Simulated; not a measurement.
# The vacancy V_Rb in Rb2Ni3S4 (Fmmm) at charge −1

How does the lattice of Rb2Ni3S4 (Fmmm) respond to V_Rb at charge −1, and which states lie at the filling edge? The model is a cell of 36 host atoms with 1 Rb taken out.

Main program and level: unnamed code; plane-wave PAW DFT, PBEsol; relaxation and single points of a defect supercell at fixed charge in a uniform background.

## (1) The starting structure

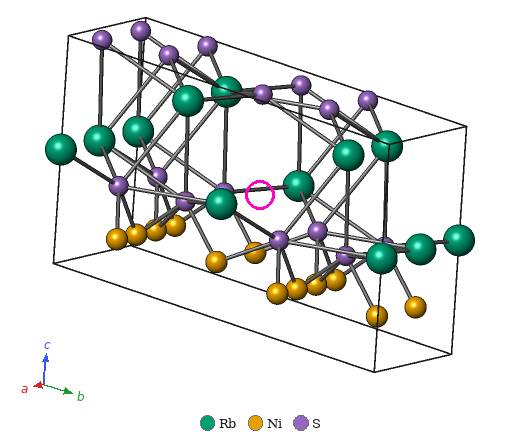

Start, viewed slightly off an axis; rubidium teal, nickel orange, sulfur purple. A ring marks the centre wherever it is empty. Some periodic images of atoms are drawn too.

The cell holds 35 atoms: 7 Rb, 12 Ni and 16 S. Its edges and angles: a = 11.438 Å, b = 11.438 Å, c = 7.399 Å, α = 101.5°, β = 101.5°, γ = 118.9°. It derives from Rb2Ni3S4 (space group Fmmm). Nearest the centre at fractional (0.330, 0.330, 0.318): S7 at 3.36 Å, S5 at 3.36 Å, S16 at 3.42 Å, S25 at 3.42 Å, S23 at 3.42 Å, S14 at 3.42 Å, Ni3 at 3.59 Å, Ni12 at 3.59 Å. The cell carries charge −1.

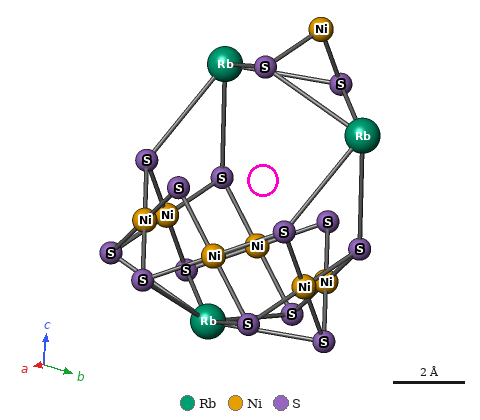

The atoms within 5 Å of the centre. A ring marks the centre wherever it is empty.

As a file:

```xyz
35
Lattice="5.8096 9.8528 0.0000 5.8096 -9.8528 0.0000 -2.9048 0.0000 -6.8047" Properties=species:S:1:pos:R:3 pbc="T T T"
Rb    0.0000    0.0000   -4.6401
Ni    0.0000    0.0000    0.0000
Ni    1.4524    2.4632    0.0000
Ni    1.4524   -2.4632    0.0000
S     2.9048   -3.2741   -1.4204
S     0.0000   -3.2741   -5.3843
S     2.9048    3.2741   -1.4204
S     0.0000    3.2741   -5.3843
Rb    2.9048   -4.9264   -4.6401
Rb    5.8096   -4.9264   -2.1646
Ni    2.9048   -4.9264    0.0000
Ni    4.3572   -2.4632    0.0000
Ni    4.3572   -7.3896    0.0000
S     5.8096   -8.2005   -1.4204
S     2.9048   -8.2005   -5.3843
S     5.8096   -1.6523   -1.4204
S     2.9048   -1.6523   -5.3843
Rb    2.9048    4.9264   -4.6401
Rb    5.8096    4.9264   -2.1646
Ni    2.9048    4.9264    0.0000
Ni    4.3572    7.3896    0.0000
Ni    4.3572    2.4632    0.0000
S     5.8096    1.6523   -1.4204
S     2.9048    1.6523   -5.3843
S     5.8096    8.2005   -1.4204
S     2.9048    8.2005   -5.3843
Rb    5.8096    0.0000   -4.6401
Rb    8.7144    0.0000   -2.1646
Ni    5.8096    0.0000    0.0000
Ni    7.2620    2.4632    0.0000
Ni    7.2620   -2.4632    0.0000
S     8.7144   -3.2741   -1.4204
S     5.8096   -3.2741   -5.3843
S     8.7144    3.2741   -1.4204
S     5.8096    3.2741   -5.3843
```

Known beforehand: the electronic dielectric constant, (8.51, 8.48, 4.74), and the static one, (11.03, 10.99, 8.53), computed on the host (DFPT, PBEsol).

The cell's shortest repeat is 7.4 Å.

## (2) Relaxation, PBEsol

Each atom starts 0.05 Å or so off its site in a random direction: a symmetric start keeps its symmetry, and would miss off-centre moves and Jahn–Teller distortions. Forces are taken at the zone centre alone. The cell holds 1 electron more than the neutral one, with a uniform background that keeps it neutral on the whole.

Contents of qm1.relax/input.yaml:

```yaml
crystal:
  lattice:
    - [2.90478861, 4.92638662, 0.0]
    - [2.90478861, -4.92638662, 0.0]
    - [-2.90478861, 0.0, -6.80468821]
  atoms:
    - { symbol: Rb, position: [0.34094938, 0.34094938, 0.68189876] }
    - { symbol: Rb, position: [0.65905062, 0.65905062, 0.31810124] }
    - { symbol: Ni, position: [0.0, 0.0, 0.0] }
    - { symbol: Ni, position: [0.5, 0.0, 0.0] }
    - { symbol: Ni, position: [0.0, 0.5, 0.0] }
    - { symbol: S, position: [0.27206653, 0.93666548, 0.20873202] }
    - { symbol: S, position: [0.06333452, 0.72793347, 0.79126798] }
    - { symbol: S, position: [0.93666548, 0.27206653, 0.20873202] }
    - { symbol: S, position: [0.72793347, 0.06333452, 0.79126798] }
  supercell: [2, 2, 1]
  defects: [{ vacancy: 1 }]
total_charge: -1
basis:
  ecutwfc: 420
  xc_grid: 2
hamiltonian:
  xc: pbesol
kpoints:
  mp_grid: { grid: [1, 1, 1] }
scf:
  occupations: { method: fixed }
  max_iter: 100
output:
  forces: true
  charged_corrections: { epsilon: [8.51, 8.48, 4.74], static_epsilon: [11.03, 10.99, 8.53] }
relax:
  f_tol: 0.01
  max_steps: 80
  random_displacement: { amplitude: 0.05, seed: 1150 }
checkpoint:
  write: "../qm1.relax.run"
  compress: false
  write_wavefunctions: true
  write_every: 100000
```

Started as:

```console
dft run input.yaml --threads 4 --pin off --max-ram 6594MiB --backend cpu --events-out ev --progress --plain --runs-dir out
```

Numbers of over 12 decimals in the logs are rounded to 6 here.

The log of the run:

```text
[... repeated set-up lines and file paths are left out, and long positions are rounded to six places ...]
Engine: dft, aarch64-unknown-linux-gnu
Pseudopotentials: kind: paw
Pseudopotential: Rb, paw, valence charge 9, recommended cutoff 420 eV (normal), Rb.paw
Pseudopotential: Ni, paw, valence charge 18, recommended cutoff 420 eV (normal), Ni.paw
Pseudopotential: S, paw, valence charge 6, recommended cutoff 420 eV (normal), S.paw
Functional definition: PBEsol
  exchange = pbesol_x
  correlation = pbesol_c
Crystal: 35 atoms, lattice volume = 779.007 Å³
Basis set: ecut = 420 eV, 15247 PW (Γ), exchange–correlation on 160×160×100 points (8 copies of the dense FFT grid, shifted against one another)
Bands: 226, of which v1, the nominal top of the filled ones, is band 188 counted from 1 (187 counted from 0)
Symmetry: 1 space group operations
k-points: 1
Non-local potential: Rb, projectors of the file, l = 0: 3, l = 1: 2, l = 2: 2
Non-local potential: Ni, projectors of the file, l = 0: 3, l = 1: 2, l = 2: 3, l = 3: 1
Non-local potential: S, projectors of the file, l = 0: 2, l = 1: 2, l = 2: 2
PAW form: soft (Blöchl's): semilocal exchange-correlation on the pseudo side does not see the compensation charge
PAW frozen core: Rb, regenerated for the run's functional, and the local potential with it (the file was generated under x = pbe(κ = 0.804, μ = 0.219515), c = pbe(β = 0.066725))
PAW frozen core: Ni, regenerated for the run's functional, and the local potential with it (the file was generated under x = pbe(κ = 0.804, μ = 0.219515), c = pbe(β = 0.066725))
PAW frozen core: S, regenerated for the run's functional, and the local potential with it (the file was generated under x = pbe(κ = 0.804, μ = 0.219515), c = pbe(β = 0.066725))
PAW one-centre angular grid: Rb, 110 points (default); XC on 64 Gauss nodes
PAW one-centre angular grid: Ni, 590 points (default); XC on 64 Gauss nodes
PAW one-centre angular grid: S, 110 points (default); XC on 64 Gauss nodes
Initial density: superposition of atomic densities (neutral atoms scaled as one to the charged cell's electrons: chi_scale 0, normalization atom), corrected by the library's trained network
Initial wavefunctions: pseudopotential atomic-orbital guess
Functional: x = pbesol(κ = 0.804, μ = 0.123457), c = pbesol(β = 0.046)
SCF iter   1: F=—  HF=-106356.833556 eV  |F-HF|=—  |Δ(HF+E_count)|=         —  Δρ=5.91e-2  dr2=2.20e1  ethr=1.77e-3  ⟨swp⟩=5.0  Hψ=701  notcnv=0  defer=33
preconditioner: auto → Resta (q_TF=auto, 2.416 Å⁻¹)  ε∞=7.5  [insulator: Δε(μ)=0.836 eV  Ē_g=8.536 eV  n_scr=188 (ndim 8)  ℏωp=21.7 eV  f_vac=0.128  ε∞_Penn≈7.5]
SCF iter   2: F=—  HF=-106360.725790 eV  |F-HF|=—  |Δ(HF+E_count)|=    3.89e0  Δρ=9.42e-2  dr2=4.75e1  ethr=1.77e-3  ⟨swp⟩=4.0  Hψ=516  notcnv=0  defer=32  recentre
SCF iter   3: F=—  HF=-106354.439703 eV  |F-HF|=—  |Δ(HF+E_count)|=    6.29e0  Δρ=3.53e-3  dr2=1.29e-1  ethr=1.77e-3  ⟨swp⟩=3.0  Hψ=441  notcnv=0  defer=35
SCF iter   4: F=—  HF=-106354.422130 eV  |F-HF|=—  |Δ(HF+E_count)|=   1.76e-2  Δρ=2.93e-3  dr2=5.45e-2  ethr=3.42e-5  ⟨swp⟩=2.0  Hψ=349  notcnv=0  defer=35
SCF iter   5: F=—  HF=-106354.444845 eV  |F-HF|=—  |Δ(HF+E_count)|=   2.27e-2  Δρ=6.18e-3  dr2=2.24e-1  ethr=1.45e-5  ⟨swp⟩=3.0  Hψ=391  notcnv=0  defer=36  recentre
SCF iter   6: F=—  HF=-106354.425557 eV  |F-HF|=—  |Δ(HF+E_count)|=   1.93e-2  Δρ=1.09e-3  dr2=6.82e-3  ethr=1.45e-5  ⟨swp⟩=2.0  Hψ=378  notcnv=0  defer=36
SCF iter   7: F=—  HF=-106354.426081 eV  |F-HF|=—  |Δ(HF+E_count)|=   5.24e-4  Δρ=1.44e-3  dr2=1.29e-2  ethr=1.81e-6  ⟨swp⟩=2.0  Hψ=426  notcnv=0  defer=36
SCF iter   8: F=—  HF=-106354.424916 eV  |F-HF|=—  |Δ(HF+E_count)|=   1.16e-3  Δρ=2.58e-4  dr2=9.42e-4  ethr=1.81e-6  ⟨swp⟩=2.0  Hψ=282  notcnv=0  defer=36
SCF iter   9: F=—  HF=-106354.426433 eV  |F-HF|=—  |Δ(HF+E_count)|=   1.52e-3  Δρ=3.64e-4  dr2=9.16e-4  ethr=2.51e-7  ⟨swp⟩=2.0  Hψ=296  notcnv=0  defer=36
SCF iter  10: F=—  HF=-106354.426427 eV  |F-HF|=—  |Δ(HF+E_count)|=   5.35e-6  Δρ=2.44e-4  dr2=3.95e-4  ethr=2.44e-7  ⟨swp⟩=2.0  Hψ=279  notcnv=0  defer=36
SCF iter  11: F=—  HF=-106354.426427 eV  |F-HF|=—  |Δ(HF+E_count)|=   5.14e-7  Δρ=9.88e-5  dr2=7.71e-5  ethr=1.05e-7  ⟨swp⟩=2.0  Hψ=260  notcnv=0  defer=36
SCF iter  12: F=—  HF=-106354.426437 eV  |F-HF|=—  |Δ(HF+E_count)|=   9.79e-6  Δρ=3.92e-5  dr2=1.81e-5  ethr=2.05e-8  ⟨swp⟩=2.0  Hψ=257  notcnv=0  defer=36
SCF iter  13: F=—  HF=-106354.426459 eV  |F-HF|=—  |Δ(HF+E_count)|=   2.25e-5  Δρ=9.63e-5  dr2=6.03e-5  ethr=4.81e-9  ⟨swp⟩=2.0  Hψ=385  notcnv=0  defer=36  recentre
SCF iter  14: F=—  HF=-106354.426460 eV  |F-HF|=—  |Δ(HF+E_count)|=   1.03e-6  Δρ=2.62e-5  dr2=6.79e-6  ethr=4.81e-9  ⟨swp⟩=2.0  Hψ=376  notcnv=0  defer=36
SCF iter  15: F=—  HF=-106354.426467 eV  |F-HF|=—  |Δ(HF+E_count)|=   7.12e-6  Δρ=2.90e-5  dr2=5.48e-6  ethr=6.65e-10  ⟨swp⟩=4.0  Hψ=788  notcnv=0
SCF iter  16: F=-106354.426468 eV  HF=-106354.426468 eV  |F-HF|=7.59e-7  |Δ(HF+E_count)|=   2.29e-7  Δρ=1.10e-5  dr2=1.05e-6  ethr=6.65e-10  ⟨swp⟩=3.0  Hψ=699  notcnv=0
SCF 1 converged in 16 iterations: F = -106354.426468 eV  dr2 = 1.05e-6
  greatest PAW one-centre occupation: 1.001 electrons in one spin orbital (limit 2), on the Ni atom at site 2 (counted from 0), in its partial waves of l = 1
relax step   1: F+E_penalty+E_count = -106354.42646839 eV  Δ(F+E_penalty+E_count) = +0.000e0 eV  max|allowed force component| = 8.209e-1 eV/Å  Δτ_max = 0.0000 Å  (16 SCF iters, dr2 threshold 2.50e-6 eV, accepted)
[... the SCF cycles and remarks between the steps are left out from here to the last step ...]
relax step   2: F+E_penalty+E_count = -106354.71600403 eV  Δ(F+E_penalty+E_count) = -2.895e-1 eV  max|allowed force component| = 5.127e-1 eV/Å  Δτ_max = 0.1162 Å  (10 SCF iters, dr2 threshold 4.21e-5 eV, accepted)
relax step   3: F+E_penalty+E_count = -106354.87242719 eV  Δ(F+E_penalty+E_count) = -1.564e-1 eV  max|allowed force component| = 4.040e-2 eV/Å  Δτ_max = 0.1883 Å  (11 SCF iters, dr2 threshold 1.64e-5 eV, accepted)
relax step   4: F+E_penalty+E_count = -106354.87419816 eV  Δ(F+E_penalty+E_count) = -1.771e-3 eV  max|allowed force component| = 1.817e-2 eV/Å  Δτ_max = 0.0193 Å  (13 SCF iters, dr2 threshold 1.02e-7 eV, accepted)
SCF iter   1: F=—  HF=-106354.873512 eV  |F-HF|=—  |Δ(HF+E_count)|=         —  Δρ=4.89e-4  dr2=7.06e-4  ethr=1.84e-6  ⟨swp⟩=4.0  Hψ=470  notcnv=0  defer=36
SCF iter   2: F=—  HF=-106354.873324 eV  |F-HF|=—  |Δ(HF+E_count)|=   1.88e-4  Δρ=2.92e-4  dr2=2.98e-4  ethr=1.88e-7  ⟨swp⟩=2.0  Hψ=353  notcnv=0  defer=36
SCF iter   3: F=—  HF=-106354.873380 eV  |F-HF|=—  |Δ(HF+E_count)|=   5.60e-5  Δρ=4.03e-4  dr2=9.61e-4  ethr=7.92e-8  ⟨swp⟩=2.0  Hψ=380  notcnv=0  defer=36  recentre
SCF iter   4: F=—  HF=-106354.873285 eV  |F-HF|=—  |Δ(HF+E_count)|=   9.45e-5  Δρ=5.98e-5  dr2=2.27e-5  ethr=7.92e-8  ⟨swp⟩=2.0  Hψ=363  notcnv=0  defer=35
SCF iter   5: F=—  HF=-106354.874394 eV  |F-HF|=—  |Δ(HF+E_count)|=   1.11e-3  Δρ=4.45e-5  dr2=1.36e-5  ethr=6.03e-9  ⟨swp⟩=2.0  Hψ=359  notcnv=0  defer=33
SCF iter   6: F=—  HF=-106354.874393 eV  |F-HF|=—  |Δ(HF+E_count)|=   1.26e-6  Δρ=1.99e-5  dr2=3.18e-6  ethr=3.61e-9  ⟨swp⟩=2.0  Hψ=274  notcnv=0  defer=33
SCF iter   7: F=—  HF=-106354.874392 eV  |F-HF|=—  |Δ(HF+E_count)|=   2.44e-7  Δρ=1.67e-5  dr2=1.93e-6  ethr=8.45e-10  ⟨swp⟩=2.0  Hψ=297  notcnv=0  defer=33
SCF iter   8: F=—  HF=-106354.874392 eV  |F-HF|=—  |Δ(HF+E_count)|=   1.51e-7  Δρ=5.00e-6  dr2=2.17e-7  ethr=5.13e-10  ⟨swp⟩=2.0  Hψ=274  notcnv=0  defer=33
SCF iter   9: F=—  HF=-106354.874392 eV  |F-HF|=—  |Δ(HF+E_count)|=   9.73e-8  Δρ=9.60e-6  dr2=5.61e-7  ethr=2.66e-11  ⟨swp⟩=4.0  Hψ=792  notcnv=0  recentre
SCF iter  10: F=-106354.874392 eV  HF=-106354.874392 eV  |F-HF|=6.17e-9  |Δ(HF+E_count)|=   3.79e-8  Δρ=2.00e-6  dr2=2.98e-8  ethr=2.66e-11  ⟨swp⟩=3.0  Hψ=699  notcnv=0
SCF 5 converged in 10 iterations: F = -106354.874392 eV  dr2 = 2.98e-8
relax step   5: F+E_penalty+E_count = -106354.87439237 eV  Δ(F+E_penalty+E_count) = -1.942e-4 eV  max|allowed force component| = 2.223e-3 eV/Å  Δτ_max = 0.0067 Å  (10 SCF iters, accepted)
NSCF: frozen V_eff on 1 k-points
the band table was solved once a step of the walk had ended and its energy, with any forces and stress, was formed, with the checks that follow a solve (973 applications of the Hamiltonian). They found nothing against the state; [...]
SCF converged after 10 iterations
Free energy (F): -106354.874392 eV
Harris-Foulkes:  -106354.874392 eV  (|F-HF|=6.17e-9)
Internal energy: -106354.874392 eV  (E = F + TS)
E sigma→0 (E₀):  -106354.874392 eV
Fermi energy:    6.982169 eV
--- Per-component energies (eV) ---
  E_band       = -6112.298624
  E_kinetic    = 6506.077823
  E_local      = -85020.767760  (includes V_loc(G=0)·N_el)
  E_nonlocal   = 9352.135564
  E_hartree    = 36709.967194
  E_xc         = -3473.531072
  E_vxc        = -3686.262007  (∫ρ·V_xc dr)
  E_paw        = -46501.823788  (= ΣΔE_a)
  E_vpaw       = -6683.436991  (= ΣTr[D̂ρ^β])
  E_aug_tail   = 0.005601  (compensation charges beyond the density's cutoff)
  E_ewald      = -23931.162305
  E_core_change = 4.224350  (= ΣΔE_core)
  E_smearing   = -0.000000  (= −TS)
  E_closure    = -0.000000  (closes the sum)
  E_deformation_potential = -13.698046  (in the stress; not in F)
  Σ components = -106354.874392   (vs F -106354.874392, Δ=0.00e0)
--- Forces (eV/Å), atoms counted from 1 ---
  atom   1  Rb    -0.00036877     0.00006602     0.00031284
  atom   2  Ni     0.00028460     0.00001613     0.00129787
  atom   3  Ni    -0.00018769     0.00001612     0.00065387
  atom   4  Ni    -0.00032958    -0.00000081     0.00006266
  atom   5  S     -0.00019432    -0.00020404    -0.00052141
  atom   6  S      0.00049907    -0.00015353     0.00000423
  atom   7  S      0.00035893    -0.00017576     0.00043791
  atom   8  S      0.00016790    -0.00028699    -0.00019673
  atom   9  Rb    -0.00016575    -0.00091163     0.00004464
  atom  10  Rb    -0.00012135    -0.00036607     0.00010607
  atom  11  Ni     0.00013143    -0.00019009    -0.00072185
  atom  12  Ni     0.00021163     0.00016864     0.00095392
  atom  13  Ni    -0.00050209     0.00074371     0.00098358
  atom  14  S     -0.00079878    -0.00044277    -0.00222303
  atom  15  S     -0.00005907     0.00039199     0.00031553
  atom  16  S     -0.00027441     0.00052453    -0.00009829
  atom  17  S      0.00040529     0.00007310    -0.00008037
  atom  18  Rb     0.00048366     0.00037003    -0.00038899
  atom  19  Rb     0.00032792    -0.00039084     0.00003902
  atom  20  Ni     0.00010547     0.00000847    -0.00091425
  atom  21  Ni    -0.00045774    -0.00055858     0.00009870
  atom  22  Ni     0.00004853    -0.00020082    -0.00021052
  atom  23  S     -0.00049465    -0.00056146     0.00035682
  atom  24  S      0.00035084     0.00031758     0.00001953
  atom  25  S     -0.00043165    -0.00019667    -0.00133943
  atom  26  S     -0.00017544     0.00041866     0.00096834
  atom  27  Rb    -0.00086944     0.00051058     0.00004237
  atom  28  Rb     0.00070402     0.00058802    -0.00026903
  atom  29  Ni    -0.00071748     0.00024926    -0.00174029
  atom  30  Ni     0.00030924     0.00018916     0.00053862
  atom  31  Ni     0.00084605    -0.00060488     0.00057620
  atom  32  S      0.00053877     0.00097094     0.00090989
  atom  33  S      0.00000467     0.00055628    -0.00048216
  atom  34  S      0.00030344    -0.00013280     0.00016486
  atom  35  S      0.00003524    -0.00079834     0.00028545
  max |Σ_I F_I| component: 3.15e-5 eV/Å
--- Charged-cell corrections in eV (Makov–Payne, q = -1.000 e, ε = [11.030, 10.990, 8.530]) ---
  F (periodic)     = -106354.874392  (uncorrected; the corrections below are reported, never added to it)
  E_corr1          = +0.217922  (monopole, q²α_M/2ε̄L, of the cell on which ε is isotropic)
  F Makov-Payne    = -106354.656470  (F + E_corr1; no measured alignment; for a localised charge, not one spread in a band: unchecked)
  no potential alignment in this run, which stands beside a crystal: run the host's input off dft write-host-input, and read the two finished runs by dft place-levels (neither reads a slab, a wire or a sheet, whose cell leaves a vacuum)
--- Band table (eV) ---
  k-point 0: bands = ["-95.5854", "-95.5852", "-95.5779", "-95.5777", [... 218 left out ...] "12.5733", "12.6626", "12.6993", "12.8050"]
--- Relaxed structure (5 steps of the walk, 5 accepted, 0 SCFs on fresh bases) ---
  F+E_penalty+E_count = -106354.87439237 eV   max|allowed force component| = 2.223e-3 eV/Å
  atoms:
    - { symbol: Rb, position: [0.182806, 0.182911, 0.669049] }
    - { symbol: Ni, position: [-0.001491, -0.001378, -0.001315] }
    - { symbol: Ni, position: [0.249516, 0.000733, 0.001112] }
    - { symbol: Ni, position: [0.000619, 0.249618, 0.001154] }
    - { symbol: S, position: [0.135789, 0.467306, 0.212348] }
    - { symbol: S, position: [0.033783, 0.364827, 0.793491] }
    - { symbol: S, position: [0.467197, 0.135894, 0.212320] }
    - { symbol: S, position: [0.364738, 0.033895, 0.793450] }
    - { symbol: Rb, position: [0.172137, 0.670991, 0.685725] }
    - { symbol: Rb, position: [0.329836, 0.830927, 0.319865] }
    - { symbol: Ni, position: [0.001463, 0.500244, 0.002692] }
    - { symbol: Ni, position: [0.251840, 0.502039, 0.006920] }
    - { symbol: Ni, position: [-0.000270, 0.749507, -0.000492] }
    - { symbol: S, position: [0.134325, 0.967481, 0.207071] }
    - { symbol: S, position: [0.030685, 0.863641, 0.789449] }
    - { symbol: S, position: [0.470407, 0.639432, 0.213824] }
    - { symbol: S, position: [0.366291, 0.534589, 0.799373] }
    - { symbol: Rb, position: [0.670860, 0.172200, 0.685688] }
    - { symbol: Rb, position: [0.830826, 0.329910, 0.319867] }
    - { symbol: Ni, position: [0.500128, 0.001559, 0.002667] }
    - { symbol: Ni, position: [0.749377, -0.000174, -0.000475] }
    - { symbol: Ni, position: [0.501943, 0.251950, 0.006884] }
    - { symbol: S, position: [0.639342, 0.470518, 0.213814] }
    - { symbol: S, position: [0.534498, 0.366420, 0.799361] }
    - { symbol: S, position: [0.967358, 0.134407, 0.207109] }
    - { symbol: S, position: [0.863511, 0.030804, 0.789486] }
    - { symbol: Rb, position: [0.645082, 0.645221, 0.654782] }
    - { symbol: Rb, position: [0.831601, 0.831744, 0.320582] }
    - { symbol: Ni, position: [0.503515, 0.503621, 0.007883] }
    - { symbol: Ni, position: [0.753102, 0.501667, 0.004878] }
    - { symbol: Ni, position: [0.501545, 0.753190, 0.004886] }
    - { symbol: S, position: [0.637942, 0.972525, 0.212551] }
    - { symbol: S, position: [0.529913, 0.864247, 0.790471] }
    - { symbol: S, position: [0.972430, 0.638087, 0.212537] }
    - { symbol: S, position: [0.864167, 0.530031, 0.790479] }
```

Elapsed: 29 s, on 4 threads of Arm Neoverse V2, shared host; peak memory 0.92 GiB.

[end of part 1 of 2]

[Logs are printed without paths, hosts, clocks, repeated set-up lines and the standing remarks that a program may print on its own settings, such as how far it seeks lower states.]

[Hosts, paths, dates, database ids (printed as entryN), source tags and the programs' standing remarks are cut or masked in the printed files.]

[A defect's name tells the site on which it was built; relaxed atoms can leave that site.]

[For some hosts the program warned that the k-mesh of the response run may be too coarse for force constants and the static dielectric constant; such warnings are not shown here.]
